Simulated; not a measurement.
## Single-point calculation, with input and output: SnO₂ (charge −0.5)

SnO₂ (Pnnm, 6 atoms in the cell, total charge −0.5), computed with DFT PBEsol, scalar-relativistic, plane waves, PAW, no spin polarisation.

The structure derives from a Materials Project entry. Figures and captions count atoms from 1; the log counts them from 0 in places.

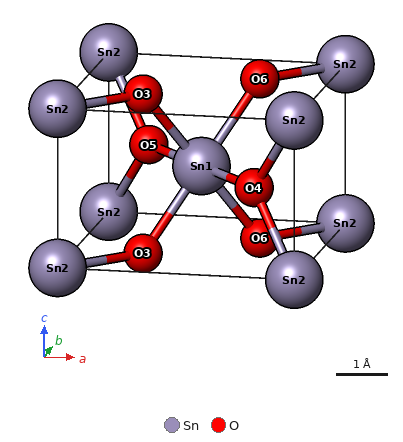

**Figure 1.** The structure as given in the input (ball-and-stick view of the cell of the calculation, seen slightly off an axis; atoms are numbered from 1 in the order of the input).

**The input**
```yaml
crystal:
  lattice:
    - [4.788004, 0.0, 0.0]
    - [0.0, 4.866582, 0.0]
    - [0.0, 0.0, 3.240898]
  atoms:
    - { symbol: Sn, position: [0.5, 0.5, 0.5] }
    - { symbol: Sn, position: [0.0, 0.0, 0.0] }
    - { symbol: O, position: [0.291855, 0.321042, 0.0] }
    - { symbol: O, position: [0.791855, 0.178958, 0.5] }
    - { symbol: O, position: [0.208145, 0.821042, 0.5] }
    - { symbol: O, position: [0.708145, 0.678958, 0.0] }
total_charge: -0.5
basis:
  ecutwfc: 500
  fft_grid_basis: typed
kpoints:
  mp_grid: { grid: [6, 6, 8] }
hamiltonian:
  xc: pbesol
scf:
  occupations: { method: gaussian, width: 0.05 }
output:
  forces: true
  stress: true
  eigenvalues: true
  bader: true
  write_density: true
  volumetric_format: npy
```

Launch command:
```bash
dft run input.yaml --threads 2 --pin off --max-ram 4096MiB --backend cpu --events-out ev --progress --plain --runs-dir out
```

**The program's output**
```
Engine: dft, aarch64-unknown-linux-gnu
Pseudopotentials: kind: paw
Pseudopotential: Sn, paw, valence charge 14, recommended cutoff 420 eV (normal), Sn.paw
Pseudopotential: O, paw, valence charge 6, recommended cutoff 420 eV (normal), O.paw
Functional definition: PBEsol
  exchange = pbesol_x
  correlation = pbesol_c
Crystal: 6 atoms, lattice volume = 75.517 Å³
Basis set: ecut = 500 eV, 1931 PW (Γ), exchange–correlation on 72×72×48 points (8 copies of the dense FFT grid, shifted against one another)
Bands: 33, of which v1, the nominal top of the filled ones, is band 26 counted from 1 (25 counted from 0)
Symmetry: 8 space group operations
Space group: Pnnm (ITA 58), of the structure as read, at distance tolerance 4.2e-5 Å
k-points: 80 of 288
Non-local potential: Sn, projectors of the file, l = 0: 2, l = 1: 2, l = 2: 2, l = 3: 2
Non-local potential: O, projectors of the file, l = 0: 2, l = 1: 2, l = 2: 1
PAW form: soft (Blöchl's): semilocal exchange-correlation on the pseudo side does not see the compensation charge
PAW frozen core: Sn, regenerated for the run's functional, and the local potential with it (the file was generated under x = pbe(κ = 0.804, μ = 0.2195149727645171), c = pbe(β = 0.06672455060314922))
PAW frozen core: O, regenerated for the run's functional, and the local potential with it (the file was generated under x = pbe(κ = 0.804, μ = 0.2195149727645171), c = pbe(β = 0.06672455060314922))
PAW one-centre angular grid: Sn, 590 points (default); XC on 64 Gauss nodes
PAW one-centre angular grid: O, 110 points (default); XC on 64 Gauss nodes
Initial density: superposition of atomic densities (neutral atoms scaled as one to the charged cell's electrons: chi_scale 0, normalization atom), corrected by the library's trained network
Initial wavefunctions: pseudopotential atomic-orbital guess
Functional: x = pbesol(κ = 0.804, μ = 0.12345679012345678), c = pbesol(β = 0.046)
SCF iter   1: F=—  HF=-14137.663981 eV  |F-HF|=—  |Δ(HF+E_count)|=         —  Δρ=3.57e-2  dr2=6.73e-1  ethr=1.77e-3  ⟨swp⟩=6.3  Hψ=11794  notcnv=0  defer=11
preconditioner: auto → Resta (q_TF=auto, 2.568 Å⁻¹)  ε∞=3.6  [insulator: Δε(μ)=0.067 eV  Ē_g=19.247 eV  σ=0.050 eV  W_gap=0.65  n_scr=18 (ndim 8)  ℏωp=31.0 eV  f_vac=0.031  D(μ)=0.60/eV (n_scr^D=0)  ε∞_Penn≈3.6]
SCF iter   2: F=—  HF=-14137.430495 eV  |F-HF|=—  |Δ(HF+E_count)|=   2.33e-1  Δρ=1.09e-2  dr2=6.68e-2  ethr=1.28e-3  ⟨swp⟩=2.9  Hψ=5621  notcnv=0  defer=180
SCF iter   3: F=—  HF=-14137.402156 eV  |F-HF|=—  |Δ(HF+E_count)|=   2.83e-2  Δρ=3.70e-3  dr2=1.07e-2  ethr=1.27e-4  ⟨swp⟩=2.0  Hψ=4783  notcnv=0  defer=100
automatic band count: iteration 3 solves 32 bands in place of 33: the levels show a gap, and the empty bands left out lie too high to hold charge; the band table lists the bands solved (type scf.n_extra_bands for more)
SCF iter   4: F=—  HF=-14137.396580 eV  |F-HF|=—  |Δ(HF+E_count)|=   5.58e-3  Δρ=9.04e-4  dr2=7.86e-4  ethr=2.04e-5  ⟨swp⟩=3.0  Hψ=4672  notcnv=0  defer=100
SCF iter   5: F=—  HF=-14137.396505 eV  |F-HF|=—  |Δ(HF+E_count)|=   7.51e-5  Δρ=2.86e-4  dr2=6.17e-5  ethr=1.50e-6  ⟨swp⟩=3.0  Hψ=4721  notcnv=0  defer=100
SCF iter   6: F=—  HF=-14137.396525 eV  |F-HF|=—  |Δ(HF+E_count)|=   1.98e-5  Δρ=3.76e-5  dr2=9.12e-7  ethr=1.18e-7  ⟨swp⟩=2.1  Hψ=3471  notcnv=0  defer=100
SCF iter   7: F=-14137.396526 eV  HF=-14137.396526 eV  |F-HF|=1.63e-8  |Δ(HF+E_count)|=   1.14e-6  Δρ=7.97e-6  dr2=4.47e-8  ethr=1.90e-10  ⟨swp⟩=10.3  Hψ=12658  notcnv=0
SCF 1 converged in 7 iterations: F = -14137.396526 eV  dr2 = 4.47e-8
  greatest PAW one-centre occupation: 0.996 electrons in one spin orbital (limit 2), on the Sn atom at site 0 (counted from 0), in its partial waves of l = 2
SCF converged after 7 iterations
Free energy (F): -14137.396526 eV
Harris-Foulkes:  -14137.396526 eV  (|F-HF|=1.63e-8)
Internal energy: -14137.395860 eV  (E = F + TS)
E sigma→0 (E₀):  -14137.396193 eV
Entropy (-TS):   -0.000666 eV (-0.111 meV/atom)
Fermi energy:    12.097335 eV
--- Per-component energies (eV) ---
  E_band       = -149.402198
  E_kinetic    = 1085.704553
  E_local      = -2959.458767  (includes V_loc(G=0)·N_el)
  E_nonlocal   = 139.067163
  E_hartree    = 1518.011200
  E_xc         = -1050.484539
  E_vxc        = -570.045604  (∫ρ·V_xc dr)
  E_paw        = -8758.487231  (= ΣΔE_a)
  E_vpaw       = -880.698148  (= ΣTr[D̂ρ^β])
  E_aug_tail   = 0.004005  (compensation charges beyond the density's cutoff)
  E_ewald      = -4112.463075
  E_core_change = 0.710831  (= ΣΔE_core)
  E_smearing   = -0.000666  (= −TS)
  E_closure    = 0.000000  (closes the sum)
  E_deformation_potential = -8.459146  (in the stress; not in F)
  Σ components = -14137.396526   (vs F -14137.396526, Δ=0.00e0)
--- Forces (eV/Å), atoms counted from 1 ---
  atom   1  Sn     0.00000000     0.00000000     0.00000000
  atom   2  Sn     0.00000000     0.00000000     0.00000000
  atom   3  O     -0.06859520    -0.14745583     0.00000000
  atom   4  O     -0.06859520     0.14745583     0.00000000
  atom   5  O      0.06859520    -0.14745583     0.00000000
  atom   6  O      0.06859520     0.14745583     0.00000000
  max |Σ_I F_I| component: 2.78e-17 eV/Å
--- Stress (GPa, compression-positive) ---
        0.991687       0.000000       0.000000
        0.000000       0.719110       0.000000
        0.000000       0.000000       1.855505
  P = ⅓ Tr σ = 1.1888 GPa (11.888 kbar)
--- Band table (eV; the first three rows and the last of 80) ---
  k-point 0: bands = ["-12.2087", "-11.5429", "-11.3314", "-11.3094", "-11.3054", "-11.2282", "-11.2033", "-11.1293", "-11.1041", "-11.1000", "-9.9266", "-8.1818", "-8.1436", "-6.6169", "0.6439", "4.4965", "4.8571", "4.9371", "5.6248", "6.6906", "6.7104", "7.4192", "7.4558", "7.9475", "7.9560", "8.5543", "9.2755", "14.1816", "14.3642", "14.5300", "18.5139", "18.5767"]
  k-point 1: bands = ["-12.1426", "-11.4709", "-11.4314", "-11.4288", "-11.3070", "-11.2383", "-11.1980", "-11.1297", "-11.1216", "-11.1175", "-9.8408", "-7.9700", "-7.9361", "-6.7202", "0.6413", "4.6476", "4.7073", "5.0588", "5.6522", "5.7305", "6.5453", "6.8538", "6.9064", "7.9630", "7.9906", "8.4947", "10.2708", "14.4876", "15.0069", "15.1678", "17.5154", "19.5130"]
  k-point 2: bands = ["-11.9696", "-11.6884", "-11.6881", "-11.3544", "-11.2416", "-11.2341", "-11.1841", "-11.1553", "-11.1522", "-11.1319", "-9.5534", "-7.4937", "-7.4690", "-7.0465", "0.6836", "4.0503", "4.4968", "5.0499", "5.2774", "5.8126", "6.0041", "6.0301", "6.1006", "7.8362", "7.9147", "8.1611", "11.8625", "14.9245", "16.4230", "16.5446", "16.8803", "19.4879"]
  k-point 79: bands = ["-11.9997", "-11.9997", "-11.5678", "-11.5678", "-11.2004", "-11.2004", "-11.1447", "-11.1447", "-11.1028", "-11.1028", "-8.1509", "-8.1509", "-6.9341", "-6.9341", "0.8355", "0.8355", "3.7735", "3.7735", "6.1688", "6.1688", "6.2363", "6.2363", "7.7190", "7.7190", "7.8876", "7.8876", "12.9017", "12.9017", "16.9236", "16.9236", "19.0164", "19.0164"]
--- Bader charges: 6 sites ---
  site symbol  charge [e]  shift [e]
     0     Sn      2.2752     0.0120
     1     Sn      2.2752     0.0120
     2      O     -1.2626     0.0060
     3      O     -1.2626     0.0060
     4      O     -1.2626     0.0060
     5      O     -1.2626     0.0060
  estimated error of the sums over rays = 3.3e-4 e
```

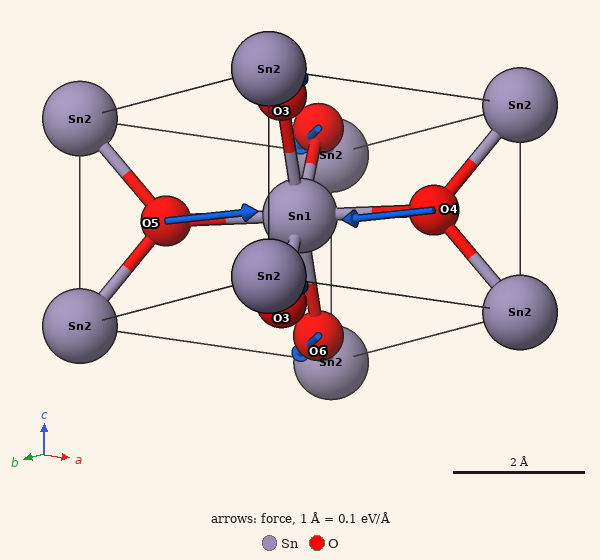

**Figure 2.** Forces on the atoms as blue arrows (ball-and-stick view of the cell of the calculation, seen at an oblique angle; atoms are numbered from 1 in the order of the input). The largest act on all 4 O atoms (0.16 eV/Å). The geometry is not a stationary point of this energy.

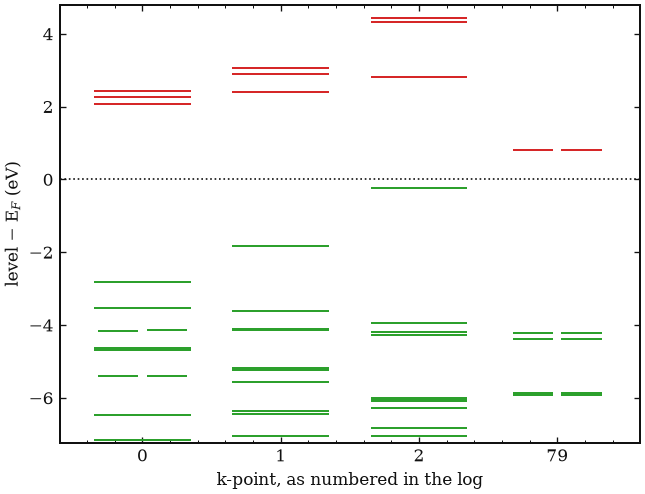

**Figure 3.** Kohn–Sham levels near the Fermi level (dotted) at the few k-points that the log prints; levels within 0.02 eV of each other stand side by side. The system is metallic on the full mesh.

**Results in brief**

| quantity | value |
| --- | --- |
| outcome | converged |
| space group (tolerance 0.01 Å) | Pnnm (58) |
| electrons treated | 52.500 |
| free energy | −14137.3965 eV |
| Fermi energy | 12.097 eV |
| gap on the k-point mesh | none (metallic) |
| pressure | 1.19 GPa |
| largest force (length of the vector) | 0.163 eV/Å |
| hardware | 2 threads of Arm Neoverse V2, 24 GiB of memory available, shared host |
| wall time | 26 s (CPU time 51 s) |
| peak memory | 0.47 GiB |
